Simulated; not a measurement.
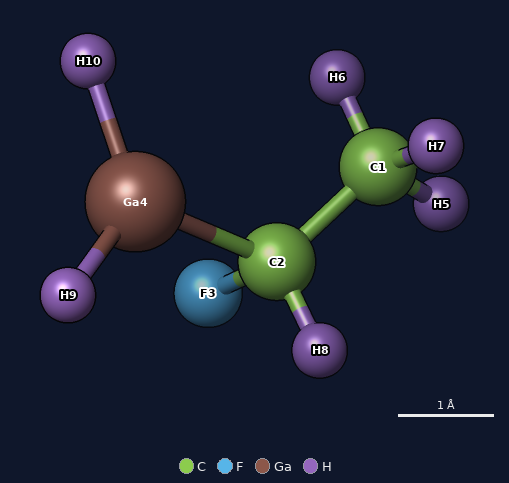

Fig. 1: The structure as given in the input (ball-and-stick view, seen at a tilt; atoms are numbered from 1 in the order of the input). Sticks mark near contacts. Bond lengths as drawn: C–C 1.50 Å, C–F 1.42 Å, C–Ga 2.01 Å, C–H 1.09 Å and Ga–H 1.57 Å.

## Run report: C2H6FGa, molecular dynamics (part 1 of 3)

C2H6FGa, SMILES C[CH](F)[GaH2], computed with RKS revPBE/def2-SVP.

The geometry comes from this level: PBE0-D4/def2-TZVP. Figures and captions count atoms from 1; the log counts them from 0 in places.

## Input file
```yaml
crystal:
  periodic: [false, false, false]
  atoms:
    - {symbol: C, position_ang: [-0.155857, -0.268180, -1.299840]}
    - {symbol: C, position_ang: [-0.492583, -0.345712, 0.163417]}
    - {symbol: F, position_ang: [-1.668665, 0.412793, 0.401482]}
    - {symbol: Ga, position_ang: [0.780172, 0.528404, 1.444407]}
    - {symbol: H, position_ang: [-0.988869, -0.621958, -1.915282]}
    - {symbol: H, position_ang: [0.088921, 0.752187, -1.603420]}
    - {symbol: H, position_ang: [0.711787, -0.900366, -1.512678]}
    - {symbol: H, position_ang: [-0.740293, -1.373108, 0.446011]}
    - {symbol: H, position_ang: [0.986836, -0.042701, 2.892065]}
    - {symbol: H, position_ang: [1.478561, 1.858650, 0.983829]}
basis:
  gaussian: {orbitals: def2-SVP}
hamiltonian: {xc: {name: revPBE}}
md: {timestep: 0.5 fs, n_steps: 50, ensemble: nve, temperature: 300, initial_velocities: maxwell_boltzmann, seed: 725}
```

Run on 4 threads of Arm Neoverse V1, 23 GiB of memory available, shared host.

Launch command:
```bash
dft run in.yaml --threads 4 --pin off --events-out ev --progress --plain --max-ram 10444MiB
```

## The program's output
```
Functional definition: revPBE
  name "revPBE"
  cite "Zhang & Yang, Phys. Rev. Lett. 80, 890 (1998) doi:10.1103/PhysRevLett.80.890"
  cite "Perdew, Burke & Ernzerhof, Phys. Rev. Lett. 77, 3865 (1996) doi:10.1103/PhysRevLett.77.3865"
  parameter kappa = 1.245
  parameter beta = 0.06672455060314922
  exchange = pbe_x(kappa = kappa, mu = beta*pi^2/3)
  correlation = pbe_c(beta = beta)
1167 factors; their error is unknown
mean field evaluation 1: about -57242.2603 eV, gradient 5.9e1 eV
mean field evaluation 2: about -57229.8471 eV, gradient 9.2e1 eV
mean field evaluation 4: about -57249.9837 eV, gradient 6.1e0 eV
mean field evaluation 8: about -57250.0076 eV, gradient 2.1e-1 eV
mean field evaluation 16: about -57250.0077 eV, gradient 6.9e-5 eV
mean field -57250.00771682 eV, -2103.8989781443 hartree, gradient 6.9e-5 eV, S^2 0.000000; 0 other end points of the search recorded, 0 dependent functions left out
the calculation of the forces begins
reference -57250.00776433 eV, -2103.8989798901 hartree; 29, 29 occupied and 75, 75 virtual orbitals, 1167 factors
md step     0: t =     0.00 fs  T =   300.0 K  F+E_penalty+E_count = -57250.00771682 eV  E_kin = 0.310224 eV  conserved = -57249.69749283 eV  (26 SCF iters)
these checks for a lower state are left out or cut short: starts, cluster_reference, orbital_swaps, neighbouring_geometries, increment
1167 factors; their error is unknown
mean field -57250.01085338 eV, -2103.8990934106 hartree, gradient 1.6e-5 eV, S^2 0.000000; 0 other end points of the search recorded, 0 dependent functions left out
the calculation of the forces begins
reference -57250.01090089 eV, -2103.8990951565 hartree; 29, 29 occupied and 75, 75 virtual orbitals, 1167 factors
md step     1: t =     0.50 fs  T =   302.9 K  F+E_penalty+E_count = -57250.01085338 eV  E_kin = 0.313260 eV  conserved = -57249.69759305 eV  (30 SCF iters)
[... from here on the SCF iterations and repeated set-up lines of each step are left out, up to the last step ...]
md step     2: t =     1.00 fs  T =   302.5 K  F+E_penalty+E_count = -57250.01048246 eV  E_kin = 0.312811 eV  conserved = -57249.69767188 eV  (30 SCF iters)
md step     3: t =     1.50 fs  T =   297.5 K  F+E_penalty+E_count = -57250.00537073 eV  E_kin = 0.307670 eV  conserved = -57249.69770123 eV  (31 SCF iters)
md step     4: t =     2.00 fs  T =   287.6 K  F+E_penalty+E_count = -57249.99505866 eV  E_kin = 0.297392 eV  conserved = -57249.69766697 eV  (31 SCF iters)
md step     5: t =     2.50 fs  T =   273.2 K  F+E_penalty+E_count = -57249.98008440 eV  E_kin = 0.282512 eV  conserved = -57249.69757209 eV  (32 SCF iters)
md step     6: t =     3.00 fs  T =   255.8 K  F+E_penalty+E_count = -57249.96193603 eV  E_kin = 0.264500 eV  conserved = -57249.69743593 eV  (32 SCF iters)
md step     7: t =     3.50 fs  T =   237.4 K  F+E_penalty+E_count = -57249.94275507 eV  E_kin = 0.245467 eV  conserved = -57249.69728779 eV  (31 SCF iters)
md step     8: t =     4.00 fs  T =   220.2 K  F+E_penalty+E_count = -57249.92487767 eV  E_kin = 0.227719 eV  conserved = -57249.69715890 eV  (32 SCF iters)
md step     9: t =     4.50 fs  T =   206.2 K  F+E_penalty+E_count = -57249.91033334 eV  E_kin = 0.213256 eV  conserved = -57249.69707714 eV  (32 SCF iters)
md step    10: t =     5.00 fs  T =   196.7 K  F+E_penalty+E_count = -57249.90041350 eV  E_kin = 0.203354 eV  conserved = -57249.69705988 eV  (31 SCF iters)
md step    11: t =     5.50 fs  T =   191.8 K  F+E_penalty+E_count = -57249.89540754 eV  E_kin = 0.198301 eV  conserved = -57249.69710701 eV  (31 SCF iters)
md step    12: t =     6.00 fs  T =   190.9 K  F+E_penalty+E_count = -57249.89457846 eV  E_kin = 0.197372 eV  conserved = -57249.69720627 eV  (32 SCF iters)
md step    13: t =     6.50 fs  T =   192.5 K  F+E_penalty+E_count = -57249.89637685 eV  E_kin = 0.199046 eV  conserved = -57249.69733036 eV  (32 SCF iters)
md step    14: t =     7.00 fs  T =   194.8 K  F+E_penalty+E_count = -57249.89888019 eV  E_kin = 0.201437 eV  conserved = -57249.69744286 eV  (31 SCF iters)
md step    15: t =     7.50 fs  T =   196.2 K  F+E_penalty+E_count = -57249.90036347 eV  E_kin = 0.202855 eV  conserved = -57249.69750839 eV  (30 SCF iters)
md step    16: t =     8.00 fs  T =   195.7 K  F+E_penalty+E_count = -57249.89985014 eV  E_kin = 0.202346 eV  conserved = -57249.69750403 eV  (28 SCF iters)
md step    17: t =     8.50 fs  T =   193.4 K  F+E_penalty+E_count = -57249.89745948 eV  E_kin = 0.200030 eV  conserved = -57249.69742963 eV  (32 SCF iters)
md step    18: t =     9.00 fs  T =   190.6 K  F+E_penalty+E_count = -57249.89439557 eV  E_kin = 0.197083 eV  conserved = -57249.69731221 eV  (32 SCF iters)
md step    19: t =     9.50 fs  T =   188.9 K  F+E_penalty+E_count = -57249.89252926 eV  E_kin = 0.195336 eV  conserved = -57249.69719309 eV  (32 SCF iters)
md step    20: t =    10.00 fs  T =   190.1 K  F+E_penalty+E_count = -57249.89371826 eV  E_kin = 0.196597 eV  conserved = -57249.69712107 eV  (32 SCF iters)
md step    21: t =    10.50 fs  T =   195.3 K  F+E_penalty+E_count = -57249.89908548 eV  E_kin = 0.201960 eV  conserved = -57249.69712539 eV  (31 SCF iters)
md step    22: t =    11.00 fs  T =   204.4 K  F+E_penalty+E_count = -57249.90855765 eV  E_kin = 0.211348 eV  conserved = -57249.69720972 eV  (32 SCF iters)
md step    23: t =    11.50 fs  T =   216.1 K  F+E_penalty+E_count = -57249.92080731 eV  E_kin = 0.223457 eV  conserved = -57249.69735080 eV  (32 SCF iters)
md step    24: t =    12.00 fs  T =   228.3 K  F+E_penalty+E_count = -57249.93360911 eV  E_kin = 0.236101 eV  conserved = -57249.69750835 eV  (32 SCF iters)
md step    25: t =    12.50 fs  T =   238.7 K  F+E_penalty+E_count = -57249.94447098 eV  E_kin = 0.246833 eV  conserved = -57249.69763805 eV  (31 SCF iters)
md step    26: t =    13.00 fs  T =   245.3 K  F+E_penalty+E_count = -57249.95133038 eV  E_kin = 0.253625 eV  conserved = -57249.69770509 eV  (31 SCF iters)
md step    27: t =    13.50 fs  T =   247.0 K  F+E_penalty+E_count = -57249.95309981 eV  E_kin = 0.255405 eV  conserved = -57249.69769517 eV  (32 SCF iters)
md step    28: t =    14.00 fs  T =   244.0 K  F+E_penalty+E_count = -57249.94990411 eV  E_kin = 0.252288 eV  conserved = -57249.69761569 eV  (32 SCF iters)
md step    29: t =    14.50 fs  T =   237.4 K  F+E_penalty+E_count = -57249.94296796 eV  E_kin = 0.245476 eV  conserved = -57249.69749243 eV  (32 SCF iters)
md step    30: t =    15.00 fs  T =   229.0 K  F+E_penalty+E_count = -57249.93421484 eV  E_kin = 0.236854 eV  conserved = -57249.69736091 eV  (32 SCF iters)
md step    31: t =    15.50 fs  T =   220.9 K  F+E_penalty+E_count = -57249.92571112 eV  E_kin = 0.228457 eV  conserved = -57249.69725444 eV  (32 SCF iters)
md step    32: t =    16.00 fs  T =   214.6 K  F+E_penalty+E_count = -57249.91912062 eV  E_kin = 0.221919 eV  conserved = -57249.69720156 eV  (31 SCF iters)
md step    33: t =    16.50 fs  T =   210.9 K  F+E_penalty+E_count = -57249.91527943 eV  E_kin = 0.218066 eV  conserved = -57249.69721343 eV  (32 SCF iters)
md step    34: t =    17.00 fs  T =   209.6 K  F+E_penalty+E_count = -57249.91400435 eV  E_kin = 0.216718 eV  conserved = -57249.69728603 eV  (29 SCF iters)
md step    35: t =    17.50 fs  T =   209.6 K  F+E_penalty+E_count = -57249.91415913 eV  E_kin = 0.216760 eV  conserved = -57249.69739904 eV  (32 SCF iters)
md step    36: t =    18.00 fs  T =   209.3 K  F+E_penalty+E_count = -57249.91398117 eV  E_kin = 0.216462 eV  conserved = -57249.69751911 eV  (31 SCF iters)
md step    37: t =    18.50 fs  T =   207.0 K  F+E_penalty+E_count = -57249.91161035 eV  E_kin = 0.214003 eV  conserved = -57249.69760744 eV  (32 SCF iters)
md step    38: t =    19.00 fs  T =   201.2 K  F+E_penalty+E_count = -57249.90570030 eV  E_kin = 0.208070 eV  conserved = -57249.69763053 eV  (32 SCF iters)
md step    39: t =    19.50 fs  T =   191.8 K  F+E_penalty+E_count = -57249.89593780 eV  E_kin = 0.198365 eV  conserved = -57249.69757248 eV  (32 SCF iters)
md step    40: t =    20.00 fs  T =   179.7 K  F+E_penalty+E_count = -57249.88327788 eV  E_kin = 0.185834 eV  conserved = -57249.69744413 eV  (31 SCF iters)
md step    41: t =    20.50 fs  T =   166.8 K  F+E_penalty+E_count = -57249.86976097 eV  E_kin = 0.172478 eV  conserved = -57249.69728319 eV  (31 SCF iters)
md step    42: t =    21.00 fs  T =   155.5 K  F+E_penalty+E_count = -57249.85792039 eV  E_kin = 0.160778 eV  conserved = -57249.69714217 eV  (32 SCF iters)
md step    43: t =    21.50 fs  T =   147.9 K  F+E_penalty+E_count = -57249.84996493 eV  E_kin = 0.152896 eV  conserved = -57249.69706880 eV  (31 SCF iters)
md step    44: t =    22.00 fs  T =   145.0 K  F+E_penalty+E_count = -57249.84703406 eV  E_kin = 0.149945 eV  conserved = -57249.69708921 eV  (32 SCF iters)
md step    45: t =    22.50 fs  T =   146.6 K  F+E_penalty+E_count = -57249.84879971 eV  E_kin = 0.151603 eV  conserved = -57249.69719697 eV  (32 SCF iters)
md step    46: t =    23.00 fs  T =   151.1 K  F+E_penalty+E_count = -57249.85356077 eV  E_kin = 0.156203 eV  conserved = -57249.69735731 eV  (31 SCF iters)
md step    47: t =    23.50 fs  T =   155.9 K  F+E_penalty+E_count = -57249.85878279 eV  E_kin = 0.161262 eV  conserved = -57249.69752116 eV  (32 SCF iters)
md step    48: t =    24.00 fs  T =   158.8 K  F+E_penalty+E_count = -57249.86187936 eV  E_kin = 0.164242 eV  conserved = -57249.69763726 eV  (31 SCF iters)
md step    49: t =    24.50 fs  T =   157.9 K  F+E_penalty+E_count = -57249.86098604 eV  E_kin = 0.163311 eV  conserved = -57249.69767479 eV  (31 SCF iters)
these checks for a lower state are left out or cut short: starts, cluster_reference, orbital_swaps, neighbouring_geometries, increment
1167 factors; their error is unknown
mean field -57249.85546383 eV, -2103.8933829501 hartree, gradient 2.0e-5 eV, S^2 0.000000; 0 other end points of the search recorded, 0 dependent functions left out
the calculation of the forces begins
reference -57249.85551165 eV, -2103.8933847073 hartree; 29, 29 occupied and 75, 75 virtual orbitals, 1167 factors
1167 factors; their error is unknown
mean field evaluation 416: about -57249.9144 eV, gradient 1.7e-1 eV
mean field -57249.85546383 eV, -2103.8933829501 hartree, gradient 2.2e-5 eV, S^2 0.000000; 1 other end points of the search recorded, 0 dependent functions left out
the calculation of the forces begins
reference -57249.85551165 eV, -2103.8933847073 hartree; 29, 29 occupied and 75, 75 virtual orbitals, 1167 factors
md step    50: t =    25.00 fs  T =   152.6 K  F+E_penalty+E_count = -57249.85546383 eV  E_kin = 0.157837 eV  conserved = -57249.69762685 eV  (29 SCF iters)
```

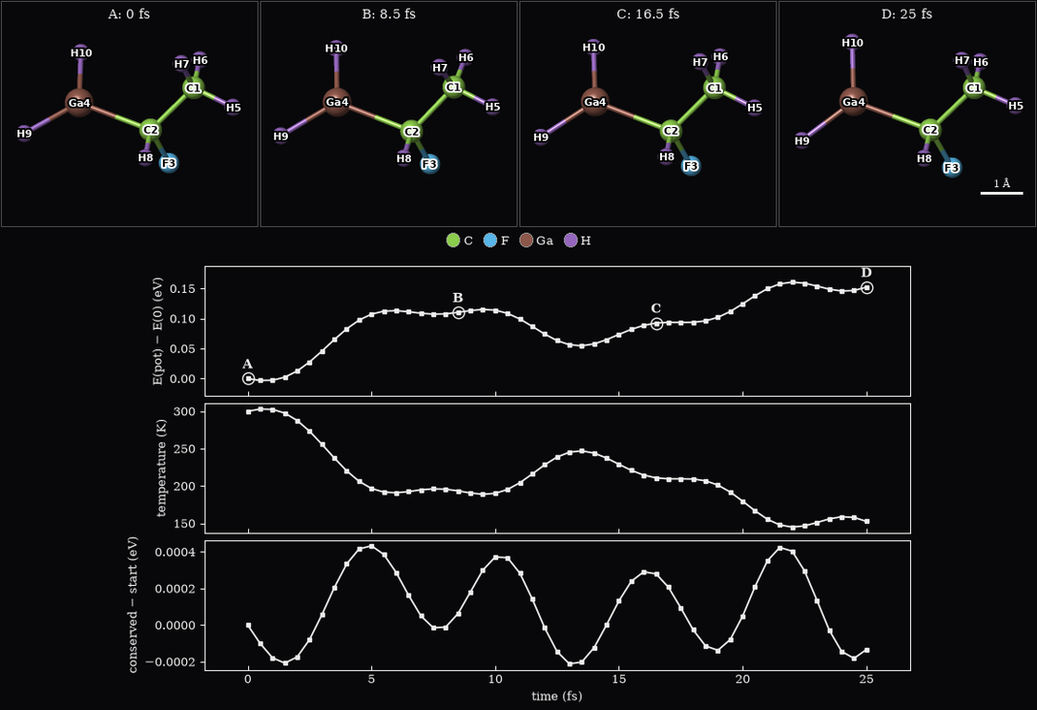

Fig. 2: Frames of the molecular dynamics (ball-and-stick, seen at a tilt) above the curves, on which the letters mark them. The trajectory kept here has 51 frames over 25 fs. The temperature starts at 300 K, ranges from 145 to 303 K and averages 194 K over the second half. The potential energy ends 0.152 eV above its first value. The conserved quantity stays within 0.00065 eV. After an unweighted best fit of the last frame on the first, the root-mean-square displacement is 0.17 Å, and H10 has moved furthest (0.32 Å).

```
Total energy: -57249.85551165 eV, -2103.8933847073 hartree
Atom 0 at    -0.192932    -0.295197    -1.376908 Å, force     0.271199     0.663219     0.033774 eV/Å
Atom 1 at    -0.537222    -0.317713     0.114698 Å, force    -0.844505    -0.161714     0.400101 eV/Å
Atom 2 at    -1.833101     0.367228     0.333151 Å, force     1.386347    -0.188582    -0.203610 eV/Å
Atom 3 at     0.839176     0.539556     1.487883 Å, force    -0.600522     0.108451    -0.795551 eV/Å
Atom 4 at    -1.027544    -0.616410    -2.046703 Å, force     0.089241    -0.203741     0.335688 eV/Å
Atom 5 at     0.000567     0.766980    -1.637243 Å, force     0.188506    -0.038055    -0.293094 eV/Å
Atom 6 at     0.736545    -0.889233    -1.626133 Å, force    -0.547013     0.280576     0.279642 eV/Å
Atom 7 at    -0.777503    -1.356454     0.423888 Å, force     0.200299    -0.148237     0.124722 eV/Å
Atom 8 at     0.774762     0.144570     3.021735 Å, force     0.014898    -0.049623    -0.013889 eV/Å
Atom 9 at     1.821702     1.698963     0.934481 Å, force    -0.158448    -0.262294     0.132217 eV/Å
Dipole moment:     0.310555    -0.216774    -0.098938 e Å
```

## Trajectory as extended XYZ (Å, eV, eV/Å), 45 of the 51 frames kept, from step=0 to step=50
```
10
Properties=species:S:1:pos:R:3:forces:R:3 step=0 time_fs=0.0 energy=-57250.00772 temperature=300.0
C    -0.1559   -0.2682   -1.2998    0.0647  -0.0587   0.1062
C    -0.4926   -0.3457    0.1634    0.0979   0.1241  -0.0142
F    -1.6687    0.4128    0.4015   -0.4189   0.3858   0.2119
Ga    0.7802    0.5284    1.4444    0.0681  -0.0170   0.0492
H    -0.9889   -0.6220   -1.9153   -0.4277  -0.1740  -0.3458
H     0.0889    0.7522   -1.6034    0.1281   0.5221  -0.2027
H     0.7118   -0.9004   -1.5127    0.4437  -0.3134  -0.1630
H    -0.7403   -1.3731    0.4460   -0.0566  -0.6233   0.1732
H     0.9868   -0.0427    2.8921    0.0158  -0.0680   0.2444
H     1.4786    1.8586    0.9838    0.0849   0.2225  -0.0591
10
Properties=species:S:1:pos:R:3:forces:R:3 step=1 time_fs=0.5 energy=-57250.01085 temperature=302.9
C    -0.1566   -0.2654   -1.3003    0.0981  -0.3499  -0.0404
C    -0.4969   -0.3457    0.1617    0.2011   0.1997   0.0373
F    -1.6703    0.4107    0.3993   -0.4987   0.4308   0.2313
Ga    0.7816    0.5286    1.4455    0.0462   0.0389  -0.0731
H    -0.9906   -0.6255   -1.9183   -0.3325  -0.1426  -0.2672
H     0.0831    0.7520   -1.6189    0.1695   0.5026  -0.1408
H     0.7112   -0.9123   -1.5057    0.2735  -0.1293  -0.1466
H    -0.7419   -1.3722    0.4506   -0.0442  -0.6256   0.1295
H     0.9835   -0.0333    2.8911    0.0242  -0.1046   0.3225
H     1.4876    1.8592    0.9850    0.0628   0.1800  -0.0525
10
Properties=species:S:1:pos:R:3:forces:R:3 step=2 time_fs=1.0 energy=-57250.01048 temperature=302.5
C    -0.1574   -0.2627   -1.3007    0.1311  -0.6159  -0.2172
C    -0.5013   -0.3456    0.1600    0.2905   0.2252   0.1001
F    -1.6719    0.4086    0.3971   -0.5750   0.4724   0.2496
Ga    0.7829    0.5287    1.4465    0.0296   0.0962  -0.1863
H    -0.9931   -0.6295   -1.9220   -0.2132  -0.0986  -0.1712
H     0.0777    0.7530   -1.6347    0.1976   0.4346  -0.0644
H     0.7113   -0.9246   -1.4991    0.0918   0.0674  -0.1300
H    -0.7437   -1.3728    0.4555   -0.0214  -0.5775   0.0724
H     0.9802   -0.0242    2.8908    0.0310  -0.1366   0.3909
H     1.4967    1.8602    0.9860    0.0380   0.1326  -0.0440
10
Properties=species:S:1:pos:R:3:forces:R:3 step=3 time_fs=1.5 energy=-57250.00537 temperature=297.5
C    -0.1581   -0.2601   -1.3012    0.1566  -0.8428  -0.4103
C    -0.5055   -0.3454    0.1584    0.3674   0.2057   0.1720
F    -1.6737    0.4066    0.3950   -0.6471   0.5102   0.2667
Ga    0.7843    0.5289    1.4476    0.0178   0.1521  -0.2865
H    -0.9961   -0.6336   -1.9261   -0.0821  -0.0463  -0.0668
H     0.0728    0.7551   -1.6507    0.2133   0.3251   0.0256
H     0.7117   -0.9368   -1.4928   -0.0829   0.2617  -0.1168
H    -0.7454   -1.3748    0.4606    0.0097  -0.4851   0.0038
H     0.9770   -0.0155    2.8916    0.0358  -0.1629   0.4464
H     1.5060    1.8616    0.9869    0.0115   0.0822  -0.0341
```

Time and hardware: the run behind this (10 atoms in its input) took 51 s (wall time) on 4 threads of Arm Neoverse V1. The machine was shared with other jobs. The program was a development build.
